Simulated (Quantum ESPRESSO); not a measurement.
# Magnetic state of Dy3InC from several starts

Wanted: the moments of Dy3InC and the energy of each order that was tried.

Program: Quantum ESPRESSO 7.5. Level of theory: PBE; plane waves with SSSP 1.3 efficiency PBE potentials, no spin-orbit coupling. Results are calculated unless marked as measured.

### Step 1. Starting point

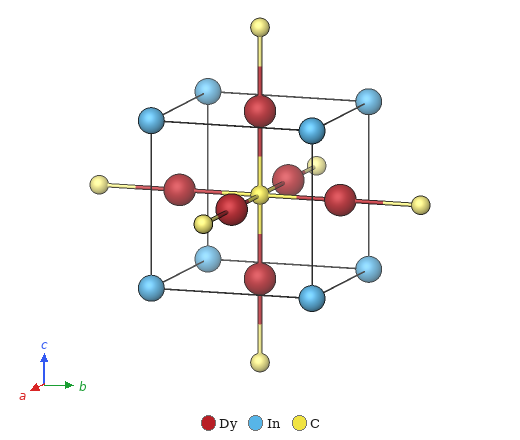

The starting structure, seen slightly off an axis (dysprosium red, indium blue, carbon yellow). Some periodic images of atoms are drawn too.

The cell comes from Materials Project 2023-11-01, a database of computed structures, and need not be the stable phase.

### Step 2. Run 1, typed as ferro +++

The signs are those of the starting moments on the seeded atoms, the atoms that are given a moment.

ASE passes magmoms on as starting_magnetization. pw.x reads values of 1 or more as Bohr magnetons; where all are smaller, it reads them as fractions of the valence charge.

File pw.py:

```python
from ase import Atoms
from ase.calculators.espresso import Espresso, EspressoProfile

atoms = Atoms(['Dy', 'Dy', 'Dy', 'In', 'C'],
    cell=[[4.9031569, 0.0, 0.0],
         [0.0, 4.9031569, 0.0],
         [0.0, 0.0, 4.9031569]],
    scaled_positions=[[0.5, 0.0, 0.5],
         [0.5, 0.5, 0.0],
         [0.0, 0.5, 0.5],
         [0.0, 0.0, 0.0],
         [0.5, 0.5, 0.5]],
    pbc=True,
    magmoms=[5.0, 5.0, 5.0, 0.0, 0.0])
input_data = {
    'control': {'calculation': 'scf', 'prefix': 'pwscf', 'outdir': './tmp', 'disk_io': 'nowf', 'tprnfor': True, 'tstress': True},
    'system': {'ecutwfc': 50.0, 'ecutrho': 400.0, 'nbnd': 57, 'occupations': 'smearing', 'smearing': 'fd', 'degauss': 0.00734986, 'nspin': 2},
    'electrons': {'conv_thr': 1e-08, 'electron_maxstep': 150, 'mixing_beta': 0.3},
}
atoms.calc = Espresso(
    profile=EspressoProfile(command='mpirun -n 4 pw.x -nk 4', pseudo_dir='pseudo'),
    pseudopotentials={'C': 'C.pbe-n-kjpaw_psl.1.0.0.UPF', 'In': 'In.pbe-dn-rrkjus_psl.0.2.2.UPF', 'Dy': 'Dy.paw.z_20.atompaw.wentzcovitch.v1.2.upf'},
    input_data=input_data,
    kpts=(6, 6, 6),
    koffset=(0, 0, 0))
atoms.get_potential_energy()
energy = atoms.calc.results['free_energy']
print(f'free energy: {energy:.6f} eV')
print('site moments (muB):', atoms.get_magnetic_moments().round(3))
```

File espresso.pwi:

```
&CONTROL
   calculation      = 'scf'
   tstress          = .true.
   tprnfor          = .true.
   outdir           = './tmp'
   prefix           = 'pwscf'
   disk_io          = 'nowf'
   pseudo_dir       = 'pseudo'
/
&SYSTEM
   nbnd             = 57
   ecutwfc          = 50.0
   ecutrho          = 400.0
   occupations      = 'smearing'
   degauss          = 0.00734986
   smearing         = 'fd'
   nspin            = 2
   starting_magnetization(1) = 5.0
   starting_magnetization(2) = 0.0
   starting_magnetization(3) = 0.0
   ntyp             = 3
   nat              = 5
   ibrav            = 0
/
&ELECTRONS
   electron_maxstep = 150
   conv_thr         = 1e-08
   mixing_beta      = 0.3
/
&IONS
/
&CELL
/
&FCP
/
&RISM
/
ATOMIC_SPECIES
Dy  162.5 Dy.paw.z_20.atompaw.wentzcovitch.v1.2.upf
In  114.818 In.pbe-dn-rrkjus_psl.0.2.2.UPF
C  12.011 C.pbe-n-kjpaw_psl.1.0.0.UPF

K_POINTS automatic
6 6 6  0 0 0

CELL_PARAMETERS angstrom
4.90315690000000 0.00000000000000 0.00000000000000
0.00000000000000 4.90315690000000 0.00000000000000
0.00000000000000 0.00000000000000 4.90315690000000

ATOMIC_POSITIONS angstrom
Dy  2.4515784500 0.0000000000 2.4515784500  
Dy  2.4515784500 2.4515784500 0.0000000000  
Dy  0.0000000000 2.4515784500 2.4515784500  
In  0.0000000000 0.0000000000 0.0000000000  
C  2.4515784500 2.4515784500 2.4515784500
```

On the command line:

```console
$ OMP_NUM_THREADS=1 python3 pw.py > pw.log
```

Log:

```text
free energy: -33949.356240 eV
site moments (muB): [4.781 4.781 4.781 0.05  0.071]

--- espresso.pwo ---
Program PWSCF v.7.5 starts

Warning: card &CELL ignored
Warning: card &FCP ignored
Warning: card &RISM ignored

     file Dy.paw.z_20.atompaw.wentzcovitch.v1.2.upf: wavefunction(s)  6S 0P 5D 0D 4F 0F renormalized
     file In.pbe-dn-rrkjus_psl.0.2.2.UPF: wavefunction(s)  5S renormalized
     file C.pbe-n-kjpaw_psl.1.0.0.UPF: wavefunction(s)  2S 2P renormalized
     Message from routine setup:
     using ibrav=0 with symmetry is DISCOURAGED, use correct ibrav instead

     K-points division:     npool     =       4
     Subspace diagonalization in iterative solution of the eigenvalue problem:

     G-vector sticks info
     --------------------
     sticks:   dense  smooth     PW     G-vecs:    dense   smooth      PW
     Sum        2733    1361    401               107591    37993    6031

     Using Slab Decomposition

     bravais-lattice index     =            0
     lattice parameter (alat)  =       9.2656  a.u.
     unit-cell volume          =     795.4703 (a.u.)^3
     number of atoms/cell      =            5
     number of atomic types    =            3
     number of electrons       =        77.00
     number of Kohn-Sham states=           57
     kinetic-energy cutoff     =      50.0000  Ry
     charge density cutoff     =     400.0000  Ry
     scf convergence threshold =      1.0E-08
     mixing beta               =       0.3000
     number of iterations used =            8  plain     mixing
     Exchange-correlation= SLA  PW   PBX  PBC
                           (   1   4   3   4   0   0   0)

     celldm(1)=   9.265624  celldm(2)=   0.000000  celldm(3)=   0.000000
     celldm(4)=   0.000000  celldm(5)=   0.000000  celldm(6)=   0.000000

     crystal axes: (cart. coord. in units of alat)
               a(1) = (   1.000000   0.000000   0.000000 )
               a(2) = (   0.000000   1.000000   0.000000 )
               a(3) = (   0.000000   0.000000   1.000000 )

     reciprocal axes: (cart. coord. in units 2 pi/alat)
               b(1) = (  1.000000  0.000000  0.000000 )
               b(2) = (  0.000000  1.000000  0.000000 )
               b(3) = (  0.000000  0.000000  1.000000 )

     PseudoPot. # 1 for Dy read from file:
     Dy.paw.z_20.atompaw.wentzcovitch.v1.2.upf
     Pseudo is Projector augmented-wave + core cor, Zval = 20.0
     Generated using ATOMPAW code
     Shape of augmentation charge: BESSEL
     Using radial grid of 1112 points,  8 beta functions with:
                l(1) =   0
                l(2) =   0
                l(3) =   1
                l(4) =   1
                l(5) =   2
                l(6) =   2
                l(7) =   3
                l(8) =   3
     Q(r) pseudized with 0 coefficients

     PseudoPot. # 2 for In read from file:
     In.pbe-dn-rrkjus_psl.0.2.2.UPF
     Pseudo is Ultrasoft + core correction, Zval = 13.0
     Generated using "atomic" code by A. Dal Corso  v.5.0.99 svn rev. 10869
     Using radial grid of 1241 points,  6 beta functions with:
                l(1) =   0
                l(2) =   0
                l(3) =   1
                l(4) =   1
                l(5) =   2
                l(6) =   2
     Q(r) pseudized with 0 coefficients

     PseudoPot. # 3 for C  read from file:
     C.pbe-n-kjpaw_psl.1.0.0.UPF
     Pseudo is Projector augmented-wave + core cor, Zval =  4.0
     Generated using "atomic" code by A. Dal Corso  v.5.1
     Shape of augmentation charge: PSQ
     Using radial grid of 1073 points,  4 beta functions with:
                l(1) =   0
                l(2) =   0
                l(3) =   1
                l(4) =   1
     Q(r) pseudized with 0 coefficients

     atomic species   valence    mass     pseudopotential
     Dy               20.00   162.50000     Dy( 1.00)
     In               13.00   114.81800     In( 1.00)
     C                 4.00    12.01100     C ( 1.00)

     Starting magnetic structure
     atomic species   magnetization
     Dy              0.250
     In              0.000
     C               0.000

     48 Sym. Ops., with inversion, found

   Cartesian axes

     site n.     atom                  positions (alat units)
         1        Dy     tau(   1) = (   0.5000000   0.0000000   0.5000000  )
         2        Dy     tau(   2) = (   0.5000000   0.5000000   0.0000000  )
         3        Dy     tau(   3) = (   0.0000000   0.5000000   0.5000000  )
         4        In     tau(   4) = (   0.0000000   0.0000000   0.0000000  )
         5        C      tau(   5) = (   0.5000000   0.5000000   0.5000000  )

     number of k points=    20  Fermi-Dirac smearing, width (Ry)=  0.0073
                       cart. coord. in units 2pi/alat
        k(    1) = (   0.0000000   0.0000000   0.0000000), wk =   0.0046296
        k(    2) = (   0.0000000   0.0000000   0.1666667), wk =   0.0277778
        k(    3) = (   0.0000000   0.0000000   0.3333333), wk =   0.0277778
        k(    4) = (   0.0000000   0.0000000  -0.5000000), wk =   0.0138889
        k(    5) = (   0.0000000   0.1666667   0.1666667), wk =   0.0555556
        [... 15 further k-points ...]

     Dense  grid:   107591 G-vectors     FFT dimensions: (  60,  60,  60)

     Smooth grid:    37993 G-vectors     FFT dimensions: (  45,  45,  45)

     Check: negative core charge=   -0.000001
     Generating pointlists ...
     new r_m :   0.2063 (alat units)  1.9110 (a.u.) for type    1
     new r_m :   0.2917 (alat units)  2.7026 (a.u.) for type    2
     new r_m :   0.2063 (alat units)  1.9110 (a.u.) for type    3

     Initial potential from superposition of free atoms

     starting charge      76.9848, renormalised to      77.0000
     Starting wfcs are  109 randomized atomic wfcs
     Checking if some PAW data can be deallocated...

     Self-consistent Calculation

     iteration #  1     ecut=    50.00 Ry     beta= 0.30
     Davidson diagonalization with overlap
     ethr =  1.00E-02,  avg # of iterations =  2.1

     total energy              =   -2492.17300702 Ry
     estimated scf accuracy    <       5.39008484 Ry

     total magnetization       =    10.44 Bohr mag/cell
     absolute magnetization    =    10.50 Bohr mag/cell

     iteration #  2     ecut=    50.00 Ry     beta= 0.30
     Davidson diagonalization with overlap
     ethr =  7.00E-03,  avg # of iterations =  3.9

     total energy              =   -2490.54101215 Ry
     estimated scf accuracy    <      46.89849269 Ry

     total magnetization       =    14.00 Bohr mag/cell
     absolute magnetization    =    14.29 Bohr mag/cell

     iteration #  3     ecut=    50.00 Ry     beta= 0.30
     Davidson diagonalization with overlap
     ethr =  7.00E-03,  avg # of iterations =  2.2

     total energy              =   -2495.02134475 Ry
     estimated scf accuracy    <       0.56231428 Ry

     total magnetization       =    14.70 Bohr mag/cell
     absolute magnetization    =    14.71 Bohr mag/cell

     [... further iterations left out ...]

     iteration # 23     ecut=    50.00 Ry     beta= 0.30
     Davidson diagonalization with overlap
     ethr =  9.80E-10,  avg # of iterations =  3.1

     total energy              =   -2495.23187659 Ry
     estimated scf accuracy    <       0.00000071 Ry

     total magnetization       =    15.03 Bohr mag/cell
     absolute magnetization    =    15.03 Bohr mag/cell

     iteration # 24     ecut=    50.00 Ry     beta= 0.30
     Davidson diagonalization with overlap
     ethr =  9.28E-10,  avg # of iterations =  2.0

     total energy              =   -2495.23187837 Ry
     estimated scf accuracy    <       0.00000022 Ry

     total magnetization       =    15.04 Bohr mag/cell
     absolute magnetization    =    15.04 Bohr mag/cell

     iteration # 25     ecut=    50.00 Ry     beta= 0.30
     Davidson diagonalization with overlap
     ethr =  2.84E-10,  avg # of iterations =  2.0

     total energy              =   -2495.23187848 Ry
     estimated scf accuracy    <       0.00000004 Ry

     total magnetization       =    15.04 Bohr mag/cell
     absolute magnetization    =    15.04 Bohr mag/cell

     iteration # 26     ecut=    50.00 Ry     beta= 0.30
     Davidson diagonalization with overlap
     ethr =  4.55E-11,  avg # of iterations =  2.8

     Magnetic moment per site  (integrated on atomic sphere of radius R)
     atom   1 (R=0.206)  charge= 16.5453  magn=  4.7814
     atom   2 (R=0.206)  charge= 16.5453  magn=  4.7814
     atom   3 (R=0.206)  charge= 16.5453  magn=  4.7814
     atom   4 (R=0.292)  charge= 12.2630  magn=  0.0497
     atom   5 (R=0.206)  charge=  4.0088  magn=  0.0709

     End of self-consistent calculation

     [... lines left out ...]
     the Fermi energy is    12.7638 ev

!    total energy              =   -2495.23187851 Ry
     estimated scf accuracy    <          4.8E-09 Ry
     smearing contrib. (-TS)   =      -0.08033772 Ry
     internal energy E=F+TS    =   -2495.15154079 Ry

     The total energy is F=E-TS. E is the sum of the following terms:
     one-electron contribution =    -537.77422664 Ry
     hartree contribution      =     311.18401029 Ry
     xc contribution           =    -136.38815872 Ry
     ewald contribution        =    -687.04399577 Ry
     one-center paw contrib.   =   -1445.12916995 Ry

     total magnetization       =    15.03 Bohr mag/cell
     absolute magnetization    =    15.04 Bohr mag/cell

     convergence has been achieved in  26 iterations

     Forces acting on atoms (cartesian axes, Ry/au):

     atom    1 type  1   force =     0.00000000    0.00000000    0.00000000
     atom    2 type  1   force =     0.00000000    0.00000000    0.00000000
     atom    3 type  1   force =     0.00000000    0.00000000    0.00000000
     atom    4 type  2   force =     0.00000000    0.00000000    0.00000000
     atom    5 type  3   force =     0.00000000    0.00000000    0.00000000

     Total force =     0.000000     Total SCF correction =     0.000000

     Computing stress (Cartesian axis) and pressure

          total   stress  (Ry/bohr**3)                   (kbar)     P=        0.93
   0.00000632   0.00000000   0.00000000            0.93        0.00        0.00
   0.00000000   0.00000632   0.00000000            0.00        0.93        0.00
   0.00000000   0.00000000   0.00000632            0.00        0.00        0.93

=------------------------------------------------------------------------------=
   JOB DONE.
=------------------------------------------------------------------------------=
```

Run time: 3.9 min. Hardware: 4 MPI ranks of Arm Neoverse V1, shared host; peak memory 1.8 GiB.

Spin moment in the atom's sphere by atom:

| atom | spin moment in the atom's sphere (μB) |
| --- | --- |
| Dy1 | 4.78 |
| Dy2 | 4.78 |
| Dy3 | 4.78 |
| In4 | 0.05 |
| C5 | 0.07 |

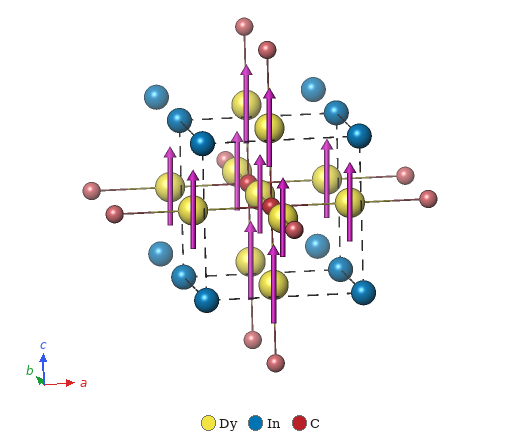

Spin moment in the atom's sphere as arrows, the longest 4.78 μB. Up and down stand for the sign. Arrows give size and sign along the axis of quantisation, drawn up and down the page. 1×2×1 cells are drawn. Some periodic images of atoms are drawn too.

Read from the output:

| Quantity | Value |
| --- | --- |
| smearing term TS | 1.093 eV |
| pressure | 0.093 GPa |
| magnetization | 15.04 μB |
| absolute magnetization | 15.04 μB |
| final state | ferromagnetic |

### Step 3. Start 2: ferri ++−

pw.py: that of step 2 with these lines changed.

```diff
@@ -13,6 +13,6 @@
     pbc=True,
-    magmoms=[5.0, 5.0, 5.0, 0.0, 0.0])
+    magmoms=[5.0, 5.0, -5.0, 0.0, 0.0])
 input_data = {
     'control': {'calculation': 'scf', 'prefix': 'pwscf', 'outdir': './tmp', 'disk_io': 'nowf', 'tprnfor': True, 'tstress': True},
-    'system': {'ecutwfc': 50.0, 'ecutrho': 400.0, 'nbnd': 57, 'occupations': 'smearing', 'smearing': 'fd', 'degauss': 0.00734986, 'nspin': 2},
+    'system': {'ecutwfc': 50.0, 'ecutrho': 400.0, 'nbnd': 52, 'occupations': 'smearing', 'smearing': 'fd', 'degauss': 0.00734986, 'nspin': 2},
     'electrons': {'conv_thr': 1e-08, 'electron_maxstep': 150, 'mixing_beta': 0.3},
```

On the command line:

```console
$ OMP_NUM_THREADS=1 python3 pw.py > pw.log
```

Log:

```text
     [... lines left out ...]
AssertionError: ((2, 0), 40)
(The script ended with an error from the calculator.)
--- espresso.pwo ---
Program PWSCF v.7.5 starts
     [... lines left out ...]
     number of atoms/cell      =            5
     [... lines left out ...]
     number of electrons       =        77.00
     number of Kohn-Sham states=           52
     kinetic-energy cutoff     =      50.0000  Ry
     charge density cutoff     =     400.0000  Ry
     scf convergence threshold =      1.0E-08
     [... lines left out ...]
     16 Sym. Ops., with inversion, found
     [... lines left out ...]
     number of k points=    40  Fermi-Dirac smearing, width (Ry)=  0.0073
     [... lines left out ...]
     iteration #150     ecut=    50.00 Ry     beta= 0.30
     [... lines left out ...]
     estimated scf accuracy    <       0.00089656 Ry
     total magnetization       =     9.78 Bohr mag/cell
     absolute magnetization    =    10.68 Bohr mag/cell
     [... lines left out ...]
     convergence NOT achieved after 150 iterations: stopping
[key lines of the parts left out:]
total energy              =   -2495.05487224 Ry
```

The job ended after 31 min (4 MPI ranks; peak memory 1.9 GiB).

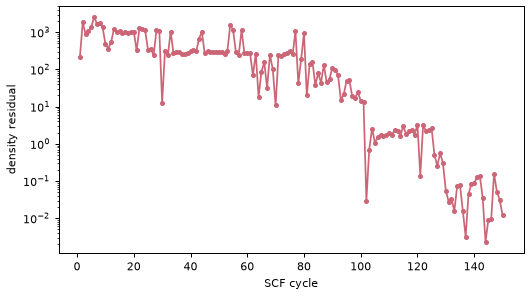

Residual by cycle in this run.

The run stopped without converging, so none of its numbers is a property of the system.

After 150 cycles the residual stands at 0.012, against 255 at cycle 76 and a least value of 0.0023.

### Step 4. Run 3 (no spin polarisation)

pw.py: that of step 3 with these lines changed.

```diff
@@ -12,7 +12,6 @@
          [0.5, 0.5, 0.5]],
-    pbc=True,
-    magmoms=[5.0, 5.0, -5.0, 0.0, 0.0])
+    pbc=True)
 input_data = {
     'control': {'calculation': 'scf', 'prefix': 'pwscf', 'outdir': './tmp', 'disk_io': 'nowf', 'tprnfor': True, 'tstress': True},
-    'system': {'ecutwfc': 50.0, 'ecutrho': 400.0, 'nbnd': 52, 'occupations': 'smearing', 'smearing': 'fd', 'degauss': 0.00734986, 'nspin': 2},
+    'system': {'ecutwfc': 50.0, 'ecutrho': 400.0, 'nbnd': 49, 'occupations': 'smearing', 'smearing': 'fd', 'degauss': 0.00734986},
     'electrons': {'conv_thr': 1e-08, 'electron_maxstep': 150, 'mixing_beta': 0.3},
@@ -28,2 +27 @@
 print(f'free energy: {energy:.6f} eV')
-print('site moments (muB):', atoms.get_magnetic_moments().round(3))
```

On the command line:

```console
$ OMP_NUM_THREADS=1 python3 pw.py > pw.log
```

Log:

```text
     [... lines left out ...]
free energy: -33939.202693 eV
--- espresso.pwo ---
Program PWSCF v.7.5 starts
     [... lines left out ...]
     number of atoms/cell      =            5
     [... lines left out ...]
     number of electrons       =        77.00
     number of Kohn-Sham states=           49
     kinetic-energy cutoff     =      50.0000  Ry
     charge density cutoff     =     400.0000  Ry
     scf convergence threshold =      1.0E-08
     [... lines left out ...]
     48 Sym. Ops., with inversion, found
     [... lines left out ...]
     number of k points=    20  Fermi-Dirac smearing, width (Ry)=  0.0073
     [... lines left out ...]
     iteration # 22     ecut=    50.00 Ry     beta= 0.30
     [... lines left out ...]
     the Fermi energy is    12.6024 ev
!    total energy              =   -2494.48560648 Ry
     estimated scf accuracy    <          5.1E-09 Ry
     smearing contrib. (-TS)   =      -0.15637914 Ry
     [... lines left out ...]
     convergence has been achieved in  22 iterations
     [... lines left out ...]
     Total force =     0.000000     Total SCF correction =     0.000000
     [... lines left out ...]
          total   stress  (Ry/bohr**3)                   (kbar)     P=        1.32
     [... lines left out ...]
```

Elapsed: 99 s, on 4 MPI ranks; peak memory 1.6 GiB.

This step gave:

```yaml
smearing_term_ts: 2.128 eV
pressure: 0.1316 GPa
final_state: non-magnetic (no spin polarisation)
```

### Step 5. The states side by side

An order is kept where moments of 0.15 μB or more survive with the typed signs; meshes match where a doubled cell samples the same k points as the first cell.

Orders:

```csv
start,final state,typed order kept,energy over the lowest (meV a seeded atom),largest site moment (μB),net moment (μB a cell of the first run),mesh matched,CPU time (s)
ferro +++,ferromagnetic,yes,0,4.781,15.03,yes,927.6
no spin polarisation,non-magnetic,-,3385,0,0,yes,392.4
```

### Step 6. Results

```json
{
  "state of the parallel start": "ferromagnetic (from ferro +++)",
  "largest site moment": "4.78 μB",
  "state without moments": "3385 meV a seeded atom higher"
}
```

**Reading.** No opposed start converged, so the orders are not ranked. Open 4f shells have many stationary orbital fillings, so the state need not be the lowest, and spin-only moments miss the orbital part. Without a U the 4f states are treated as itinerant, which they seldom are. Energies are free energies at an electronic temperature of 1160 K, which lowers moments and differences where the moments are itinerant.

[Logs and program files are shortened in this print: banners, set-up blocks, solver, clock and traceback lines can be left out without a mark of their own.]

[Logs are printed without paths, hosts, clocks, repeated set-up lines and the standing remarks that a program may print on its own settings, such as how far it seeks lower states.]

[Hosts, paths, dates, database ids (printed as entryN), source tags and the programs' standing remarks are cut or masked in the printed files.]

[Where a cell is said to come from a database of computed structures, the database is the Materials Project.]
